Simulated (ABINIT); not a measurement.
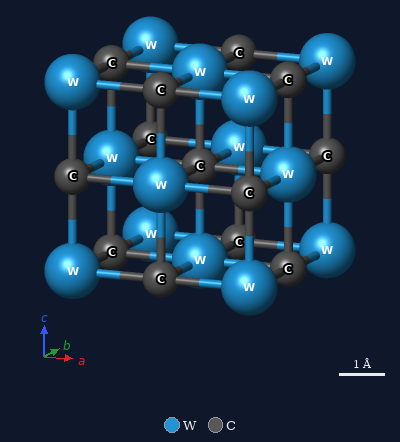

The structure (ball-and-stick view of the cell 4 times as large as that of the calculation, set on its symmetry axes, seen slightly off an axis). Near neighbours in the crystal (not all of them lie inside the picture): W has 6 C at 2.19 Å; C has 6 W at 2.19 Å.

# Optical-spectrum calculation of WC (part 1 of 2)

WC (Fm-3m, 2 atoms in the cell), computed with Kohn-Sham DFT of a periodic cell, PBEsol, PseudoDojo NC SR PBEsol v0.4.1 standard, no spin polarisation (ABINIT 10.8.3).

The structure derives from a Materials Project entry.

**Input**
```
# Datasets
ndtset 3

# Pseudopotentials
pp_dirpath "./"
pseudos "W.upf, C.upf"

# Structure
acell 5.8598960554 5.8598960554 5.8598960554
rprim
     0.0000000000     0.7071067812     0.7071067812
     0.7071067812     0.0000000000     0.7071067812
     0.7071067812     0.7071067812     0.0000000000
ntypat 2
znucl 74 6
natom 2
typat 1 2
xred
            0.0            0.0            0.0
            1/2            1/2            1/2

# Plane-wave basis
ecut 1006.821291 eV

# k points
ngkpt 6 6 6
nshiftk 4
shiftk
     0.5000000000     0.5000000000     0.5000000000
     0.5000000000     0.0000000000     0.0000000000
     0.0000000000     0.5000000000     0.0000000000
     0.0000000000     0.0000000000     0.5000000000
istwfk *1

# Exchange and correlation
ixc -116133

# Bands and occupations
occopt 3
tsmear 0.00183747

# SCF cycle
nstep 80

# Output
iomode 3
prteig 0
prtebands 0

# Dataset 1: ground state
nband1 13
tolvrs1 1.0e-12
prtden1 1
prtwf1 0
kptopt1 1

# Dataset 2: empty bands at fixed density
iscf2 -3
getden2 1
nband2 21
nbdbuf2 4
tolwfr2 1.0e-12
nstep2 120
prtden2 0
kptopt2 1

# Dataset 3: wave functions and velocity matrix elements in the full zone
optdriver3 8
wfk_task3 "wfk_optics_fullbz"
getwfk3 2
nband3 17
kptopt3 1
prtevk3 1
inclvkb3 2
```

**File optic.abi**
```
&FILES
 ddkfile_1 = 'runo_DS3_1_EVK.nc',
 ddkfile_2 = 'runo_DS3_2_EVK.nc',
 ddkfile_3 = 'runo_DS3_3_EVK.nc',
 wfkfile = 'runo_DS3_WFK.nc'
/
&PARAMETERS
 broadening = 0.005512,
 domega = 0.002,
 maxomega = 0.8,
 scissor = 0.000000,
 tolerance = 0.002
/
&COMPUTATIONS
 num_lin_comp = 1,
 lin_comp = 11,
 num_nonlin_comp = 0
/
```

Hardware: 1 thread of Intel Xeon @ 2.90GHz (Ice Lake), 32 GiB of memory available, shared host.

Launched with:
```bash
abinit run.abi > log 2>&1
optic optic.abi > optic.log 2>&1
```

**What the program printed**
```
.Version 10.8.3 of ABINIT
 DATASET    1 : space group Fm -3 m (#225); Bravais cF (face-center cubic)
================================================================================
 Values of the parameters that define the memory need for DATASET  1.
     intxc =       0    ionmov =       0      iscf =       7    lmnmax =       8
     lnmax =       8     mgfft =      36  mpssoang =       4    mqgrid =    3001
     natom =       2  nloc_mem =       1    nspden =       1   nspinor =       1
    nsppol =       1      nsym =      48    n1xccc =    2501    ntypat =       2
    occopt =       3   xclevel =       2
       mpw =        1550          nfft =       46656          nkpt =          28
================================================================================
================================================================================

 DATASET    2 : space group Fm -3 m (#225); Bravais cF (face-center cubic)
================================================================================
 Values of the parameters that define the memory need for DATASET  2.
     intxc =       0    ionmov =       0      iscf =      -3    lmnmax =       8
     lnmax =       8     mgfft =      36  mpssoang =       4    mqgrid =    3001
     natom =       2  nloc_mem =       1    nspden =       1   nspinor =       1
    nsppol =       1      nsym =      48    n1xccc =    2501    ntypat =       2
    occopt =       3   xclevel =       2
       mpw =        1550          nfft =       46656          nkpt =          28
================================================================================
================================================================================

 DATASET    3 : space group Fm -3 m (#225); Bravais cF (face-center cubic)
================================================================================
 Values of the parameters that define the memory need for DATASET  3.
     intxc =       0    ionmov =       0      iscf =       7    lmnmax =       8
     lnmax =       8     mgfft =      36  mpssoang =       4    mqgrid =    3001
     natom =       2  nloc_mem =       1    nspden =       1   nspinor =       1
    nsppol =       1      nsym =      48    n1xccc =    2501    ntypat =       2
    occopt =       3   xclevel =       2
       mpw =        1550          nfft =       46656          nkpt =          28
================================================================================
================================================================================

--------------------------------------------------------------------------------
------------- Echo of variables that govern the present computation ------------
--------------------------------------------------------------------------------
 -outvars: echo values of preprocessed input variables --------
            acell      5.8598960554E+00  5.8598960554E+00  5.8598960554E+00 Bohr
              amu      1.83850000E+02  1.20110000E+01
             ecut      3.70000000E+01 Hartree
           getden1          0
           getden2          1
           getden3          0
           getwfk1          0
           getwfk2          0
           getwfk3          2
             iscf1          7
             iscf2         -3
             iscf3          7
              ixc     -116133
           jdtset        1    2    3
         kptrlatt        6   -6    6     -6    6    6     -6   -6    6
          kptrlen      4.97228669E+01
            natom           2
            nband1         13
            nband2         21
            nband3         17
           nbdbuf1          0
           nbdbuf2          4
           nbdbuf3          0
           ndtset           3
            ngfft          36      36      36
             nkpt          28
            nstep1         80
            nstep2        120
            nstep3         80
             nsym          48
           ntypat           2
           occopt           3
        optdriver1          0
        optdriver2          0
        optdriver3          8
           prtden1          1
           prtden2          0
           prtden3          1
        prtebands           0
           prteig           0
           prtevk1          0
           prtevk2          0
           prtevk3          1
            prtwf1          0
            prtwf2          1
            prtwf3          1
            rprim      0.0000000000E+00  7.0710678120E-01  7.0710678120E-01
                       7.0710678120E-01  0.0000000000E+00  7.0710678120E-01
                       7.0710678120E-01  7.0710678120E-01  0.0000000000E+00
           shiftk      5.00000000E-01  5.00000000E-01  5.00000000E-01
          spgroup         225
           tolvrs1     1.00000000E-12
           tolvrs2     0.00000000E+00
           tolvrs3     0.00000000E+00
           tolwfr1     0.00000000E+00
           tolwfr2     1.00000000E-12
           tolwfr3     0.00000000E+00
           tsmear      1.83747000E-03 Hartree
            typat      1  2
         wfk_task1          0
         wfk_task2          0
         wfk_task3          7
           xangst      0.0000000000E+00  0.0000000000E+00  0.0000000000E+00
                       2.1926839985E+00  2.1926839985E+00  2.1926839985E+00
            xcart      0.0000000000E+00  0.0000000000E+00  0.0000000000E+00
                       4.1435722379E+00  4.1435722379E+00  4.1435722379E+00
             xred      0.0000000000E+00  0.0000000000E+00  0.0000000000E+00
                       5.0000000000E-01  5.0000000000E-01  5.0000000000E-01
            znucl       74.00000    6.00000

================================================================================

 chkinp: Checking input parameters for consistency, jdtset=   1.

 chkinp: Checking input parameters for consistency, jdtset=   2.

 chkinp: Checking input parameters for consistency, jdtset=   3.

================================================================================
== DATASET  1 ==================================================================

--- !DatasetInfo
iteration_state: {dtset: 1, }
dimensions: {natom: 2, nkpt: 28, mband: 13, nsppol: 1, nspinor: 1, nspden: 1, mpw: 1550, }
cutoff_energies: {ecut:  37.0, pawecutdg:  -1.0, }
electrons: {nelect:   1.80000000E+01, charge:   0.00000000E+00, occopt:   3.00000000E+00, tsmear:   1.83747000E-03, }
meta: {optdriver: 0, ionmov: 0, optcell: 0, iscf: 7, paral_kgb: 0, }
...

 Real(R)+Recip(G) space primitive vectors, cartesian coordinates (Bohr,Bohr^-1):
 R(1)=  0.0000000  4.1435722  4.1435722  G(1)= -0.1206688  0.1206688  0.1206688
 R(2)=  4.1435722  0.0000000  4.1435722  G(2)=  0.1206688 -0.1206688  0.1206688
 R(3)=  4.1435722  4.1435722  0.0000000  G(3)=  0.1206688  0.1206688 -0.1206688
 Unit cell volume ucvol=  1.4228357E+02 bohr^3
 Angles (23,13,12)=  6.00000000E+01  6.00000000E+01  6.00000000E+01 degrees

 getcut: wavevector=  0.0000  0.0000  0.0000  ngfft=  36  36  36
         ecut(hartree)=     37.000   => boxcut(ratio)=   2.24361

 getcut : COMMENT -
  Note that boxcut > 2.2 ; recall that boxcut=Gcut(box)/Gcut(sphere) = 2
  is sufficient for exact treatment of convolution.
  Such a large boxcut is a waste : you could raise ecut
  e.g. ecut=   46.562355 Hartrees makes boxcut=2

--- Pseudopotential description ------------------------------------------------
- pspini: atom type   1  psp file is ./W.upf
  74.00000  14.00000  180301                  znucl, zion, pspdat
12 -116133 3 -1 1396                          pspcod,pspxc,lmax,lloc,mmax
     nproj     2     2     2     2

- pspini: atom type   2  psp file is ./C.upf
   6.00000   4.00000  180301                  znucl, zion, pspdat
12 -116133 1 -1 1248                          pspcod,pspxc,lmax,lloc,mmax
     nproj     2     2     0     0

   2.85529726E+02                                ecore*ucvol(ha*bohr**3)
--------------------------------------------------------------------------------

================================================================================

--- !BeginCycle
iteration_state: {dtset: 1, }
solver: {iscf: 7, nstep: 80, nline: 4, wfoptalg: 0, }
tolerances: {tolvrs: 1.00E-12, }
...

     iter   Etot(hartree)      deltaE(h)  residm     vres2
 ETOT  1  -81.633476142562    -8.163E+01 2.678E-01 9.062E+02
 ETOT  2  -81.513927824325     1.195E-01 1.621E-01 1.721E+03
 ETOT  3  -81.819781206961    -3.059E-01 8.035E-03 1.147E+00
 ETOT  4  -81.820023558139    -2.424E-04 4.474E-03 3.818E-01
 ETOT  5  -81.820029176250    -5.618E-06 1.609E-03 2.743E-01
 ETOT  6  -81.820074849522    -4.567E-05 2.508E-03 3.225E-02
 ETOT  7  -81.820080992063    -6.143E-06 1.538E-03 1.452E-04
 ETOT  8  -81.820081019939    -2.788E-08 2.153E-03 3.773E-07
 ETOT  9  -81.820081019990    -5.194E-11 1.136E-03 2.702E-08
 ETOT 10  -81.820081019995    -4.732E-12 1.342E-03 3.364E-11
 ETOT 11  -81.820081019994     1.435E-12 6.691E-04 4.350E-12
 ETOT 12  -81.820081019994    -7.105E-14 6.917E-04 2.039E-14

 At SCF step   12       vres2   =  2.04E-14 < tolvrs=  1.00E-12 =>converged.

 Cartesian components of stress tensor (hartree/bohr^3)
  sigma(1 1)=  3.38046236E-04  sigma(3 2)=  0.00000000E+00
  sigma(2 2)=  3.38046236E-04  sigma(3 1)=  0.00000000E+00
  sigma(3 3)=  3.38046236E-04  sigma(2 1)=  0.00000000E+00
```
